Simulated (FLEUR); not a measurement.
# E(M) of GaFe3, part 2 of 2

How stiff is the moment of GaFe3, and are there other minima?

FLEUR MaX-R8.1; PBE; all-electron FLAPW, Dirac cores, scalar-relativistic bands.

So far, magnetization (μB): step 2 (the free run) 7.05.

**4. Moment fixed at 7.141 μB**

Two Fermi energies hold the total moment; the run starts from the free run's density.

The input, inp.xml:

```
<?xml version="1.0" encoding="UTF-8" standalone="no"?>
<fleurInput fleurInputVersion="0.39">
   <comment>
      GaFe3
   </comment>
   <calculationSetup>
      <cutoffs Kmax="3.6" Gmax="10.8" GmaxXC="10.8" numbands="0"/>
      <scfLoop itmax="120" minDistance="0.00002" maxIterBroyd="15" imix="Anderson" alpha="0.05" precondParam="0.0" spinf="2.0" sdNocoIR="T"/>
      <coreElectrons ctail="T" frcor="F" kcrel="0" coretail_lmax="0"/>
      <xcFunctional name="pbe" relativisticCorrections="F"/>
      <magnetism jspins="2" fixed_moment="7.141"/>
      <soc l_soc="F" theta="0.0" phi="0.0" spav="F"/>
      <expertModes spex="0" secvar="F"/>
      <geometryOptimization l_f="F" forcealpha="1.0" forcemix="BFGS" epsdisp="0.00001" epsforce="0.00001"/>
      <ldaU l_linMix="F" mixParam="0.05" spinf="1.0"/>
   </calculationSetup>
   <cell>
      <bzIntegration valenceElectrons="61.0" mode="hist" fermiSmearingEnergy="0.00183747">
         <kPointListSelection listName="default-1"/>
         <xi:include xmlns:xi="http://www.w3.org/2001/XInclude" href="kpts.xml"> </xi:include>
      </bzIntegration>
      <xi:include xmlns:xi="http://www.w3.org/2001/XInclude" href="sym.xml"> </xi:include>
      <bulkLattice scale="1.0">
         <bravaisMatrix>
            <row-1>    6.9938763871446001     0.0000000000000000     0.0000000000000000</row-1>
            <row-2>    0.0000000000000000     6.9938763871446001     0.0000000000000000</row-2>
            <row-3>    0.0000000000000000     0.0000000000000000     6.9938763871446001</row-3>
         </bravaisMatrix>
      </bulkLattice>
   </cell>
   <atomSpecies>
      <species name="Gallium (Ga)" element="Ga" atomicNumber="31">
         <mtSphere radius="2.41" gridPoints="797" logIncrement="0.016"/>
         <atomicCutoffs lmax="10" lnonsphr="8"/>
         <electronConfig flipSpins="F">
            <coreConfig>(1s1/2) (2s1/2) (2p1/2) (2p3/2) (3s1/2) (3p1/2) (3p3/2)</coreConfig>
            <valenceConfig>(4s1/2) (3d3/2) (3d5/2) (4p1/2) (4p3/2)</valenceConfig>
            <stateOccupation state="(4p1/2)" spinUp="0.166667" spinDown="0.166667"/>
            <stateOccupation state="(4p3/2)" spinUp="0.333333" spinDown="0.333333"/>
         </electronConfig>
         <energyParameters s="4" p="4" d="3" f="4"/>
      </species>
      <species name="Iron (Fe) 2.800" element="Fe" atomicNumber="26">
         <mtSphere radius="2.41" gridPoints="797" logIncrement="0.015"/>
         <atomicCutoffs lmax="10" lnonsphr="8"/>
         <electronConfig flipSpins="F">
            <coreConfig>(1s1/2) (2s1/2) (2p1/2) (2p3/2)</coreConfig>
            <valenceConfig>(3s1/2) (3p1/2) (3p3/2) (4s1/2) (3d3/2) (3d5/2)</valenceConfig>
            <stateOccupation state="(3d3/2)" spinUp="1.4" spinDown="1.0"/>
            <stateOccupation state="(3d5/2)" spinUp="3.0" spinDown="0.6"/>
         </electronConfig>
         <energyParameters s="4" p="4" d="3" f="4"/>
         <lo type="SCLO" l="0" n="3" eDeriv="0"/>
         <lo type="SCLO" l="1" n="3" eDeriv="0"/>
      </species>
   </atomSpecies>
   <atomGroups>
      <atomGroup species="Gallium (Ga)">
         <relPos label="                   1">.0000000000 .0000000000 .0000000000</relPos>
         <force calculate="T" relaxXYZ="TTT"/>
      </atomGroup>
      <atomGroup species="Iron (Fe) 2.800">
         <relPos label="                   2">.0000000000 1.000/2.000 1.000/2.000</relPos>
         <relPos label="                   3">1.000/2.000 .0000000000 1.000/2.000</relPos>
         <relPos label="                   4">1.000/2.000 1.000/2.000 .0000000000</relPos>
         <force calculate="T" relaxXYZ="TTT"/>
      </atomGroup>
   </atomGroups>
   <output dos="F" band="F" slice="F">
      <bandDOS minEnergy="-.5*Htr" maxEnergy="0.5*Htr" sigma="0.015" storeEVData="T"/>
      <plotting iplot="0" polar="F">
         <plot TwoD="T" vec1="  1.0  0.0  0.0" vec2="  0.0  1.0  0.0" vec3="  0.0  0.0  1.0" zero="  0.0  0.0  0.0" file="plot"/>
      </plotting>
      <moessbauerParams electricFieldGradient="F" isomerShift="F" coreHyperfine="F" valenceHyperfine="F"/>
   </output>
</fleurInput>
```

Launch:

```bash
> OMP_NUM_THREADS=1 mpirun -n 4 fleur_MPI > fleur.log
```

The log of the run:

```text
[banner, memory and clock lines left out]
Welcome to FLEUR        (www.flapw.de)
      MaX-Release 8.1          (www.max-centre.eu)

 ========== k-point set info ==========
 Selected k-point list: default-1
 k-point list type: mesh
 10 x 10 x 10
 Number of k points: 56

 [... set-up left out ...]
 Iteration:     1   Distance:       0.62439766 me/bohr^3
 Iteration:     2   Distance:       0.59680110 me/bohr^3
 Iteration:     3   Distance:       0.17641707 me/bohr^3
 Iteration:     4   Distance:       0.02542402 me/bohr^3
 Iteration:     5   Distance:       0.01340566 me/bohr^3
 Iteration:     6   Distance:       0.01171669 me/bohr^3
 Iteration:     7   Distance:       0.00477645 me/bohr^3
 Iteration:     8   Distance:       0.00099507 me/bohr^3
 Iteration:     9   Distance:       0.00061202 me/bohr^3
 Iteration:    10   Distance:       0.00042310 me/bohr^3
 Iteration:    11   Distance:       0.00008125 me/bohr^3
 Iteration:    12   Distance:       0.00001036 me/bohr^3

 ********************************************************************
 Run finished successfully
 Stop message:
   all done
 ********************************************************************

--- out.xml (last complete iteration) ---
<iteration numberForCurrentRun="   12" overallNumber="   34">
         [... left out ...]
         <bandgap value="0.0581267686" units="eV"/>
         <sumValenceSingleParticleEnergies value="-20.7731478817" units="Htr"/>
         <bandgap value="0.0032960020" units="eV"/>
         <sumValenceSingleParticleEnergies value="-41.8602113642" units="Htr"/>
         <FermiEnergy value="0.3322409618" units="Htr"/>
         <FixedTotalMoment fermiEnergyUp="0.3378697537" fermiEnergyDown="0.3322409618" units="Htr"/>
         [... left out ...]
         <magneticMomentsInMTSpheres units="muBohr">
            <globalMagMoment atomType="1" vec="0.00000   0.00000  -0.13706"/>
            <globalMagMoment atomType="2" vec="0.00000   0.00000   2.46851"/>
         </magneticMomentsInMTSpheres>
         [... left out ...]
         <totalEnergy value="    -5762.5487066826" units="Htr">
            <sumOfEigenvalues value="    -3319.9171628854">
               <coreElectrons value="-3278.0569515212"/>
               <valenceElectrons value="-41.8602113642"/>
            </sumOfEigenvalues>
         [... left out ...]
            <freeEnergy value="-5762.5492163112"/>
            <extrapolationTo0K value="-5762.5489614969"/>
         </totalEnergy>
         <densityConvergence units="me/bohr^3">
            <chargeDensity spin="1" distance="0.0000064339"/>
            <chargeDensity spin="2" distance="0.0000075611"/>
            <overallChargeDensity distance="0.0000094799"/>
            <spinDensity distance="0.0000103567"/>
         </densityConvergence>
      </iteration>
```

Elapsed: 30 s, on 4 MPI ranks of Intel Xeon Platinum 8559C (Emerald Rapids), shared host; peak memory 0.28 GiB.

Numbers from this step:

- magnetization: 7.141 μB

Its energy lies +3.2 meV a cell from the free run's.

**5. Moment fixed at 5.951 μB**

Changes to inp.xml since step 4:

```diff
@@ -10,3 +10,3 @@
       <xcFunctional name="pbe" relativisticCorrections="F"/>
-      <magnetism jspins="2" fixed_moment="7.141"/>
+      <magnetism jspins="2" fixed_moment="5.951"/>
       <soc l_soc="F" theta="0.0" phi="0.0" spav="F"/>
```

The log of the run:

```text
[banner, memory and clock lines left out]
Welcome to FLEUR        (www.flapw.de)
      MaX-Release 8.1          (www.max-centre.eu)

 ========== k-point set info ==========
 Selected k-point list: default-1
 k-point list type: mesh
 10 x 10 x 10
 Number of k points: 56

 [... set-up left out ...]
 Iteration:     1   Distance:       9.54447771 me/bohr^3
 Iteration:     2   Distance:       9.11747049 me/bohr^3
 Iteration:     3   Distance:       1.51293336 me/bohr^3
 Iteration:     4   Distance:       0.90882445 me/bohr^3
 Iteration:     5   Distance:       0.61510520 me/bohr^3
[...]
<sumOfEigenvalues value="    -3320.1116563051">
               <coreElectrons value="-3278.2029106850"/>
               <valenceElectrons value="-41.9087456202"/>
            </sumOfEigenvalues>
         [... left out ...]
            <freeEnergy value="-5762.5418943185"/>
            <extrapolationTo0K value="-5762.5412412516"/>
         </totalEnergy>
         <densityConvergence units="me/bohr^3">
            <chargeDensity spin="1" distance="0.0000067678"/>
            <chargeDensity spin="2" distance="0.0000122286"/>
            <overallChargeDensity distance="0.0000167393"/>
            <spinDensity distance="0.0000105109"/>
         </densityConvergence>
      </iteration>
```

The job ended after 40 s (4 MPI ranks; peak memory 0.28 GiB; 2.6 min of CPU time).

Read from the output:

| Item | Value |
| --- | --- |
| magnetization | 5.951 μB |

Its energy lies +202.4 meV a cell from the free run's.

**6. Moment fixed at 8.331 μB**

Changes to inp.xml since step 5:

```diff
@@ -10,3 +10,3 @@
       <xcFunctional name="pbe" relativisticCorrections="F"/>
-      <magnetism jspins="2" fixed_moment="5.951"/>
+      <magnetism jspins="2" fixed_moment="8.331"/>
       <soc l_soc="F" theta="0.0" phi="0.0" spav="F"/>
```

The log of the run:

```text
[banner, memory and clock lines left out]
Welcome to FLEUR        (www.flapw.de)
      MaX-Release 8.1          (www.max-centre.eu)

 ========== k-point set info ==========
 Selected k-point list: default-1
 k-point list type: mesh
 10 x 10 x 10
 Number of k points: 56

 [... set-up left out ...]
 Iteration:     1   Distance:       9.40908327 me/bohr^3
 Iteration:     2   Distance:       8.97557708 me/bohr^3
 Iteration:     3   Distance:       1.14020814 me/bohr^3
 Iteration:     4   Distance:       0.32303902 me/bohr^3
 Iteration:     5   Distance:       0.27160433 me/bohr^3
[...]
<sumOfEigenvalues value="    -3319.7717267629">
               <coreElectrons value="-3277.9243270923"/>
               <valenceElectrons value="-41.8473996706"/>
            </sumOfEigenvalues>
         [... left out ...]
            <freeEnergy value="-5762.5341237245"/>
            <extrapolationTo0K value="-5762.5335879867"/>
         </totalEnergy>
         <densityConvergence units="me/bohr^3">
            <chargeDensity spin="1" distance="0.0000046738"/>
            <chargeDensity spin="2" distance="0.0000085159"/>
            <overallChargeDensity distance="0.0000075569"/>
            <spinDensity distance="0.0000114727"/>
         </densityConvergence>
      </iteration>
```

Wall time 28 s (4 MPI ranks); peak memory 0.27 GiB; 1.9 min of CPU time.

Numbers from this step:

| Property | Result |
| --- | --- |
| magnetization | 8.331 μB |

Its energy lies +413.8 meV a cell from the free run's.

**7. Moment fixed at 1.19 μB**

Changes to inp.xml since step 6:

```diff
@@ -10,3 +10,3 @@
       <xcFunctional name="pbe" relativisticCorrections="F"/>
-      <magnetism jspins="2" fixed_moment="8.331"/>
+      <magnetism jspins="2" fixed_moment="1.19"/>
       <soc l_soc="F" theta="0.0" phi="0.0" spav="F"/>
```

The log of the run:

```text
[banner, memory and clock lines left out]
Welcome to FLEUR        (www.flapw.de)
      MaX-Release 8.1          (www.max-centre.eu)

 ========== k-point set info ==========
 Selected k-point list: default-1
 k-point list type: mesh
 10 x 10 x 10
 Number of k points: 56

 [... set-up left out ...]
 Iteration:     1   Distance:      51.62327606 me/bohr^3
 Iteration:     2   Distance:      49.38591612 me/bohr^3
 Iteration:     3   Distance:       9.88071108 me/bohr^3
 Iteration:     4   Distance:       6.53943430 me/bohr^3
 Iteration:     5   Distance:       2.67876472 me/bohr^3
[...]
<sumOfEigenvalues value="    -3320.3291478993">
               <coreElectrons value="-3278.4441316674"/>
               <valenceElectrons value="-41.8850162319"/>
            </sumOfEigenvalues>
         [... left out ...]
            <freeEnergy value="-5762.4880892577"/>
            <extrapolationTo0K value="-5762.4864517871"/>
         </totalEnergy>
         <densityConvergence units="me/bohr^3">
            <chargeDensity spin="1" distance="0.0124900549"/>
            <chargeDensity spin="2" distance="0.0081773446"/>
            <overallChargeDensity distance="0.0090847285"/>
            <spinDensity distance="0.0190580320"/>
         </densityConvergence>
      </iteration>
```

Wall time 3.6 min (4 MPI ranks); peak memory 0.29 GiB.

The run stopped without converging, so none of its numbers is a property of the system.

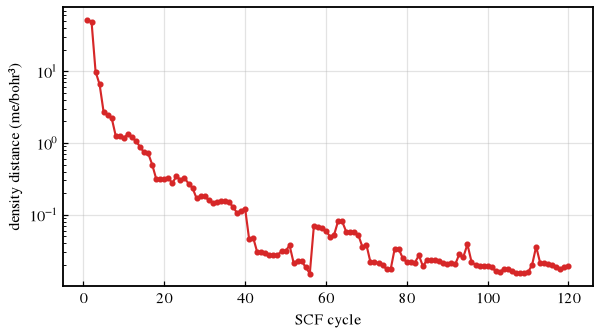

Distance of input and output densities by cycle.

After 120 cycles the density distance stands at 0.019 me/bohr³, above the threshold of 2e-05.

**8. All moments**

The other moments were run in the same way.

Energy over the lowest against total spin moment:

```
total spin moment (μB a cell)  energy over the lowest (meV a cell)
                         0.00                                 1788
                         2.38                                 1345
                         3.57                                  952
                         4.76                                  553
                         5.95                                  202
                         7.05                                    0
                         7.14                                 3.15
                         8.33                                  414
                         9.52                                 1283
```

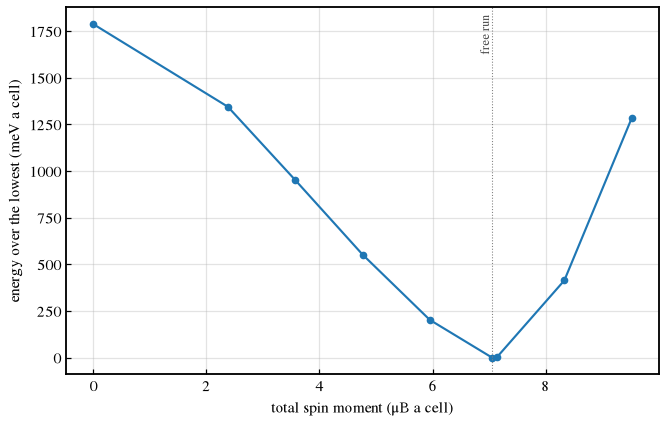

Energy over the lowest against total spin moment.

Table of moment, largest sphere moment by total spin moment:

```
total spin moment (μB a cell)  moment, largest sphere moment (μB)
                         0.00                                   0
                         2.38                               0.859
                         3.57                                1.27
                         4.76                                1.67
                         5.95                                2.08
                         7.05                                2.44
                         7.14                                2.47
                         8.33                                2.80
                         9.52                                3.11
```

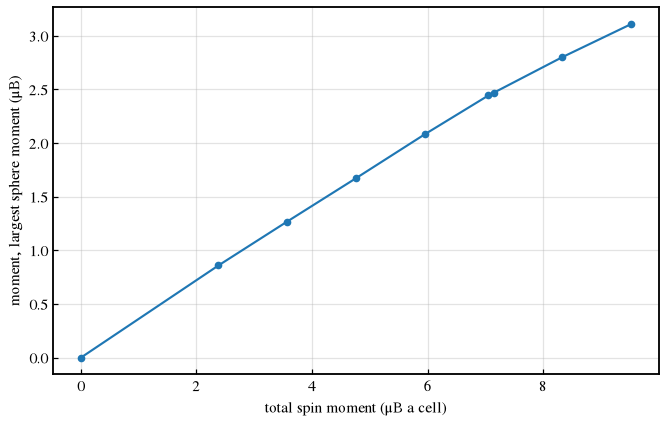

Moment, largest sphere moment, plotted against total spin moment.

**9. What came out**

| Quantity | Value |
| --- | --- |
| moment of the free run | 7.05 μB a cell |
| moment of the lowest point | 7.05 μB a cell |
| energy of the spinless run | 1788 meV a cell over the lowest |

The lowest point lies 1788 meV a cell under the spinless run, in free energy at a smearing of 0.05 eV. The point at zero is the spinless run. Opposed orders, which also have no total moment, were not run. The runs at 1.19 μB failed or missed their target, so the curve is unknown there.

[Logs and program files are shortened in this print: banners, set-up blocks, solver, clock and traceback lines can be left out without a mark of their own.]

[Logs are printed without paths, hosts, clocks, repeated set-up lines and the standing remarks that a program may print on its own settings, such as how far it seeks lower states.]

[Hosts, paths, dates, database ids (printed as entryN), source tags and the programs' standing remarks are cut or masked in the printed files.]

[Where a cell is said to come from a database of computed structures, the database is the Materials Project.]
